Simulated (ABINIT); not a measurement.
**Geometry relaxation of C (part 1 of 3)**

- system: C (P6₃/mmc, 4 atoms in the cell)
- method: Kohn-Sham DFT of a periodic cell, r2SCAN, JTH PAW PBE v2.0, no spin polarisation (ABINIT 10.8.3)

The structure derives from an entry of the Crystallography Open Database.

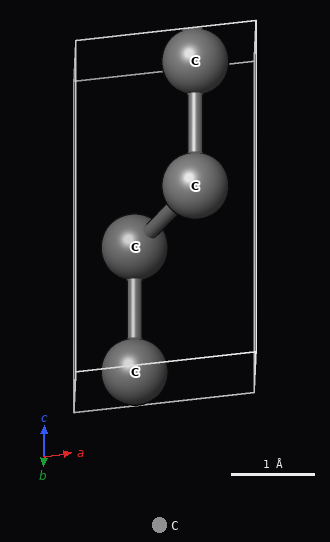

The input geometry (ball-and-stick view of the cell of the calculation, seen at an oblique angle). An atom can appear more than once, as a periodic image. Near neighbours in the periodic cell (some may lie outside the picture): C has 4 C at 1.54 Å.

## Key numbers

```tsv
quantity	value
outcome	converged
space group (tolerance 0.01 Å)	P6₃/mmc (194)
electrons treated	16
free energy	−605.9140 eV
Fermi energy	11.673 eV
gap on the k-point mesh	3.62 eV
pressure	−0.04 GPa
final volume	22.81 Å³
largest force (length of the vector) at the end	under 0.001 eV/Å
final cell	a = 2.511 Å, b = 2.511 Å, c = 4.179 Å, α = 90.00°, β = 90.00°, γ = 120.00°
hardware	4 threads of Arm Neoverse V1, 24 GiB of memory available, shared host
```

## Input file
```
# Pseudopotentials
pp_dirpath "./"
pseudos "C.GGA_PBE-JTH.xml"

# Structure
acell 3*1.0
rprim
     4.7660782589     0.0000000000     0.0000000000
    -2.3830391295     4.1275448487     0.0000000000
     0.0000000000     0.0000000000     7.7830260169
ntypat 1
znucl 6
natom 4
typat 1 1 1 1
xred
     0.6666666667     0.3333333333     0.9375000000
     0.3333333333     0.6666666667     0.4375000000
     0.6666666667     0.3333333333     0.5625000000
     0.3333333333     0.6666666667     0.0625000000
chkprim 0
chksymtnons 0
tolsym 1.0e-6

# Plane-wave basis
ecut 23.0
pawecutdg 45.0
pawovlp -1

# k points
kptopt 1
ngkpt 12 12 7
nshiftk 1
shiftk 0.0 0.0 0.0

# Exchange and correlation
ixc -497498
usekden 1
pawxcdev 0

# Bands and occupations
nband 12
occopt 3
tsmear 0.00183747

# SCF cycle
nstep 100
tolvrs 1.0e-7

# Output
iomode 3
prtwf 0
prtden 0
prteig 0
prtebands 0
enunit 2

# Relaxation
ionmov 22
ntime 60
tolmxf 0.0002
optcell 2
dilatmx 1.08
ecutsm 0.5
```

Launch command:
```bash
mpirun --bind-to none -np 4 abinit run.abi > log 2>&1
```

## What the program printed
```
.Version 10.8.3 of ABINIT
 Symmetries : space group P6_3/m m c (#194); Bravais hP (primitive hexag.)
================================================================================
 Values of the parameters that define the memory need of the present run
     intxc =       0    ionmov =      22      iscf =      17    lmnmax =       8
     lnmax =       4     mgfft =      40  mpssoang =       2    mqgrid =    3001
     natom =       4  nloc_mem =       2    nspden =       1   nspinor =       1
    nsppol =       1      nsym =      24    n1xccc =       1    ntypat =       1
    occopt =       3   xclevel =       2
       mpw =        1044          nfft =       23040          nkpt =          76
Pmy_natom=         1
 PAW method is used; the additional fine FFT grid is defined by:
   mgfftf=        54    nfftf =     55296
================================================================================
================================================================================

--------------------------------------------------------------------------------
------------- Echo of variables that govern the present computation ------------
--------------------------------------------------------------------------------
 -outvars: echo values of preprocessed input variables --------
            acell      1.0000000000E+00  1.0000000000E+00  1.0000000000E+00 Bohr
              amu      1.20110000E+01
          chkprim           0
      chksymtnons           0
          dilatmx      1.08000000E+00
             ecut      2.30000000E+01 Hartree
           ecutsm      5.00000000E-01 Hartree
           enunit           2
           ionmov          22
                       outvar_i_n : Printing only first  50 k-points.
              ixc     -497498
                       outvar_i_n : Printing only first  50 k-points.
         kptrlatt       12    0    0      0   12    0      0    0    7
          kptrlen      5.44811821E+01
            natom           4
            nband          12
            ngfft          24      24      40
          ngfftdg          32      32      54
             nkpt          76
            nstep         100
             nsym          24
            ntime          60
           ntypat           1
                       prtocc : prtvol=0, do not print more k-points.
           occopt           3
          optcell           2
        pawecutdg      4.50000000E+01 Hartree
          pawovlp     -1.0000000000E+00
         pawxcdev           0
           prtden           0
        prtebands           0
           prteig           0
          prtkden           1
            prtwf           0
            rprim      4.7660782589E+00  0.0000000000E+00  0.0000000000E+00
                      -2.3830391295E+00  4.1275448487E+00  0.0000000000E+00
                       0.0000000000E+00  0.0000000000E+00  7.7830260169E+00
          spgroup         194
           tolmxf      2.00000000E-04
           tolsym      1.00000000E-06
           tolvrs      1.00000000E-07
           tsmear      1.83747000E-03 Hartree
            typat      1  1  1  1
          usekden           1
           useylm           1
                       outvars : Printing only first  50 k-points.
           xangst      1.2610499991E+00  7.2806755648E-01  3.8611874974E+00
                      -1.7639215986E-11  1.4561351130E+00  1.8018874988E+00
                       1.2610499991E+00  7.2806755648E-01  2.3167124984E+00
                      -1.7639215986E-11  1.4561351130E+00  2.5741249983E-01
            xcart      2.3830391294E+00  1.3758482829E+00  7.2965868908E+00
                      -3.3333287289E-11  2.7516965658E+00  3.4050738824E+00
                       2.3830391294E+00  1.3758482829E+00  4.3779521345E+00
                      -3.3333287289E-11  2.7516965658E+00  4.8643912606E-01
             xred      6.6666666667E-01  3.3333333333E-01  9.3750000000E-01
                       3.3333333333E-01  6.6666666667E-01  4.3750000000E-01
                       6.6666666667E-01  3.3333333333E-01  5.6250000000E-01
                       3.3333333333E-01  6.6666666667E-01  6.2500000000E-02
            znucl        6.00000

================================================================================

 chkinp: Checking input parameters for consistency.

================================================================================
== DATASET  1 ==================================================================

--- !DatasetInfo
iteration_state: {dtset: 1, }
dimensions: {natom: 4, nkpt: 76, mband: 12, nsppol: 1, nspinor: 1, nspden: 1, mpw: 1044, }
cutoff_energies: {ecut:  23.0, pawecutdg:  45.0, }
electrons: {nelect:   1.60000000E+01, charge:   0.00000000E+00, occopt:   3.00000000E+00, tsmear:   1.83747000E-03, }
meta: {optdriver: 0, ionmov: 22, optcell: 2, iscf: 17, paral_kgb: 0, }
...

 Real(R)+Recip(G) space primitive vectors, cartesian coordinates (Bohr,Bohr^-1):
 R(1)=  4.7660783  0.0000000  0.0000000  G(1)=  0.2098161  0.1211374  0.0000000
 R(2)= -2.3830391  4.1275448  0.0000000  G(2)=  0.0000000  0.2422748  0.0000000
 R(3)=  0.0000000  0.0000000  7.7830260  G(3)=  0.0000000  0.0000000  0.1284847
 Unit cell volume ucvol=  1.5310926E+02 bohr^3
 Angles (23,13,12)=  9.00000000E+01  9.00000000E+01  1.20000000E+02 degrees

 Coarse grid specifications (used for wave-functions):

 getcut: wavevector=  0.0000  0.0000  0.0000  ngfft=  24  24  40
         ecut(hartree)=     26.827   => boxcut(ratio)=   2.15972

 Fine grid specifications (used for densities):

 getcut: wavevector=  0.0000  0.0000  0.0000  ngfft=  32  32  54
         ecut(hartree)=     52.488   => boxcut(ratio)=   2.05870

--- Pseudopotential description ------------------------------------------------
- pspini: atom type   1  psp file is ./C.GGA_PBE-JTH.xml
 Pseudopotential format is: paw10
 basis_size (lnmax)=  4 (lmn_size=  8), orbitals=   0   0   1   1
 Spheres core radius: rc_sph= 1.50736703
 Shapefunction is SIN type: shapef(r)=[sin(pi*r/rshp)/(pi*r/rshp)]**2
 Radius for shape functions =  1.30052589
 Compensation charge density is not taken into account in XC energy/potential

   2.79953365E+02                                ecore*ucvol(ha*bohr**3)
--------------------------------------------------------------------------------

================================================================================

=== [ionmov=22] Limited-memory Broyden-Fletcher-Goldfarb-Shanno method
================================================================================

--- Iteration: ( 1/60) Internal Cycle: (1/1)
--------------------------------------------------------------------------------

---SELF-CONSISTENT-FIELD CONVERGENCE--------------------------------------------

--- !BeginCycle
iteration_state: {dtset: 1, itime: 1, icycle: 1, }
solver: {iscf: 17, nstep: 100, nline: 4, wfoptalg: 10, }
tolerances: {tolvrs: 1.00E-07, }
...

     iter   Etot(hartree)      deltaE(h)  residm     nres2
 ETOT  1  -22.336684237421    -2.234E+01 1.718E-01 2.139E+01
 ETOT  2  -22.270132315493     6.655E-02 9.090E-03 3.121E+00
 ETOT  3  -22.266431394918     3.701E-03 1.548E-03 4.049E-02
 ETOT  4  -22.266581633140    -1.502E-04 3.593E-03 3.435E-03
 ETOT  5  -22.266579688292     1.945E-06 1.017E-03 3.259E-05
 ETOT  6  -22.266579877441    -1.891E-07 1.391E-03 6.521E-07
 ETOT  7  -22.266579877094     3.472E-10 3.394E-04 1.235E-08

 At SCF step    7       nres2   =  1.23E-08 < tolvrs=  1.00E-07 =>converged.

Result for kinetic energy density :

--------------------------------------------------------------------------------
 Total kinetic energy density [Ha/Bohr^3]
)     Maximum=    8.0978E-01  at reduced coord.    0.6875    0.3438    0.9444
)     Minimum=    1.1877E-02  at reduced coord.    0.0000    0.0000    0.2407
   Integrated=    1.3826E+01
--------------------------------------------------------------------------------

 Cartesian components of stress tensor (hartree/bohr^3)
  sigma(1 1)=  2.00450977E-04  sigma(3 2)=  0.00000000E+00
  sigma(2 2)=  2.00450977E-04  sigma(3 1)=  0.00000000E+00
  sigma(3 3)= -6.87631771E-04  sigma(2 1)=  1.47091886E-13

--- !ResultsGS
iteration_state: {dtset: 1, itime: 1, icycle: 1, }
comment   : Summary of ground state results
lattice_vectors:
- [  4.7660783,   0.0000000,   0.0000000, ]
- [ -2.3830391,   4.1275448,   0.0000000, ]
- [  0.0000000,   0.0000000,   7.7830260, ]
lattice_lengths: [   4.76608,    4.76608,    7.78303, ]
lattice_angles: [ 90.000,  90.000, 120.000, ] # degrees, (23, 13, 12)
lattice_volume:   1.5310926E+02
convergence: {deltae:  3.472E-10, res2:  1.235E-08, residm:  3.394E-04, diffor: null, }
etotal    :  -2.22665799E+01
entropy   :   0.00000000E+00
fermie    :   4.68178467E-01
cartesian_stress_tensor: # hartree/bohr^3
- [  2.00450977E-04,   1.47091886E-13,   0.00000000E+00, ]
- [  1.47091886E-13,   2.00450977E-04,   0.00000000E+00, ]
- [  0.00000000E+00,   0.00000000E+00,  -6.87631771E-04, ]
pressure_GPa:   2.8120E+00
xred      :
- [  6.6667E-01,   3.3333E-01,   9.3750E-01,  C]
- [  3.3333E-01,   6.6667E-01,   4.3750E-01,  C]
- [  6.6667E-01,   3.3333E-01,   5.6250E-01,  C]
- [  3.3333E-01,   6.6667E-01,   6.2500E-02,  C]
cartesian_forces: # hartree/bohr
- [  0.00000000E+00,   4.17510410E-27,  -3.45525673E-03, ]
- [  1.44629849E-26,   6.26265615E-26,  -3.45525673E-03, ]
- [ -7.23149243E-26,  -4.17510410E-27,   3.45525673E-03, ]
- [  5.78519395E-26,  -6.26265615E-26,   3.45525673E-03, ]
force_length_stats: {min:   3.45525673E-03, max:   3.45525673E-03, mean:   3.45525673E-03, }
...

 Integrated electronic density in atomic spheres:
 ------------------------------------------------
 Atom  Sphere_radius  Integrated_density
    1        1.50737          2.65761020
    2        1.50737          2.65761020
    3        1.50737          2.65761020
    4        1.50737          2.65761020

---OUTPUT-----------------------------------------------------------------------

 Cartesian coordinates (xcart) [bohr]
  2.38303912943333E+00  1.37584828290000E+00  7.29658689084375E+00
 -3.33332872886766E-11  2.75169656580000E+00  3.40507388239375E+00
  2.38303912943333E+00  1.37584828290000E+00  4.37795213450625E+00
 -3.33332872886766E-11  2.75169656580000E+00  4.86439126056251E-01
 Reduced coordinates (xred)
  6.66666666666666E-01  3.33333333333333E-01  9.37500000000000E-01
  3.33333333333333E-01  6.66666666666666E-01  4.37500000000000E-01
  6.66666666666666E-01  3.33333333333333E-01  5.62500000000000E-01
  3.33333333333333E-01  6.66666666666666E-01  6.25000000000001E-02
 Cartesian forces (fcart) [Ha/bohr]; max,rms= 3.45526E-03 1.99489E-03 (free atoms)
  0.00000000000000E+00  4.17510410180418E-27 -3.45525673050665E-03
  1.44629848626660E-26  6.26265615272379E-26 -3.45525673050665E-03
 -7.23149243133301E-26 -4.17510410268018E-27  3.45525673050665E-03
  5.78519394506641E-26 -6.26265615263619E-26  3.45525673050665E-03
 Gradient of E wrt nuclear positions in reduced coordinates (gred)
 -0.00000000000000E+00 -1.72329294281881E-26  2.68923530286021E-02
 -6.89317177127523E-26 -2.24028082566445E-25  2.68923530286021E-02
  3.44658588563762E-25 -1.55096364853693E-25 -2.68923530286021E-02
 -2.75726870851009E-25  3.96357376848326E-25 -2.68923530286021E-02
 Scale of Primitive Cell (acell) [bohr]
  1.00000000000000E+00  1.00000000000000E+00  1.00000000000000E+00
 Real space primitive translations (rprimd) [bohr]
  4.76607825890000E+00  0.00000000000000E+00  0.00000000000000E+00
 -2.38303912950000E+00  4.12754484870000E+00  0.00000000000000E+00
  0.00000000000000E+00  0.00000000000000E+00  7.78302601690000E+00
 Unitary Cell Volume (ucvol) [Bohr^3]=  1.53109258154669E+02
 Angles (23,13,12)= [degrees]
  9.00000000000000E+01  9.00000000000000E+01  1.20000000000112E+02
 Lengths [Bohr]
  4.76607825890000E+00  4.76607825898380E+00  7.78302601690000E+00
 Stress tensor in cartesian coordinates (strten) [Ha/bohr^3]
  2.00450976985815E-04  1.47091886411306E-13  0.00000000000000E+00
  1.47091886411306E-13  2.00450976586350E-04  0.00000000000000E+00
  0.00000000000000E+00  0.00000000000000E+00 -6.87631771302072E-04
 Total energy (etotal) [Ha]= -2.22665798770941E+01

--- Iteration: ( 2/60) Internal Cycle: (1/1)
--------------------------------------------------------------------------------

---SELF-CONSISTENT-FIELD CONVERGENCE--------------------------------------------

--- !BeginCycle
iteration_state: {dtset: 1, itime: 2, icycle: 1, }
solver: {iscf: 17, nstep: 100, nline: 4, wfoptalg: 10, }
tolerances: {tolvrs: 1.00E-07, }
...

     iter   Etot(hartree)      deltaE(h)  residm     nres2
 ETOT  1  -22.267456861548    -2.227E+01 1.482E+00 4.226E-01
 ETOT  2  -22.266814840952     6.420E-04 3.149E-03 4.472E-02
 ETOT  3  -22.266737145836     7.770E-05 1.929E-04 1.994E-03
 ETOT  4  -22.266736375225     7.706E-07 1.174E-04 1.228E-04
 ETOT  5  -22.266736459221    -8.400E-08 7.050E-05 3.783E-06
 ETOT  6  -22.266736453989     5.233E-09 4.894E-05 2.196E-07
 ETOT  7  -22.266736453859     1.298E-10 2.436E-05 1.245E-09

 At SCF step    7       nres2   =  1.24E-09 < tolvrs=  1.00E-07 =>converged.

Result for kinetic energy density :

--------------------------------------------------------------------------------
 Total kinetic energy density [Ha/Bohr^3]
)     Maximum=    8.0654E-01  at reduced coord.    0.6875    0.3438    0.9444
)     Minimum=    1.1834E-02  at reduced coord.    0.0000    0.0000    0.2407
   Integrated=    1.3778E+01
--------------------------------------------------------------------------------

 Cartesian components of stress tensor (hartree/bohr^3)
  sigma(1 1)= -6.28462234E-05  sigma(3 2)=  0.00000000E+00
  sigma(2 2)= -6.28462238E-05  sigma(3 1)=  0.00000000E+00
  sigma(3 3)=  2.59757418E-04  sigma(2 1)=  1.41504898E-13
```
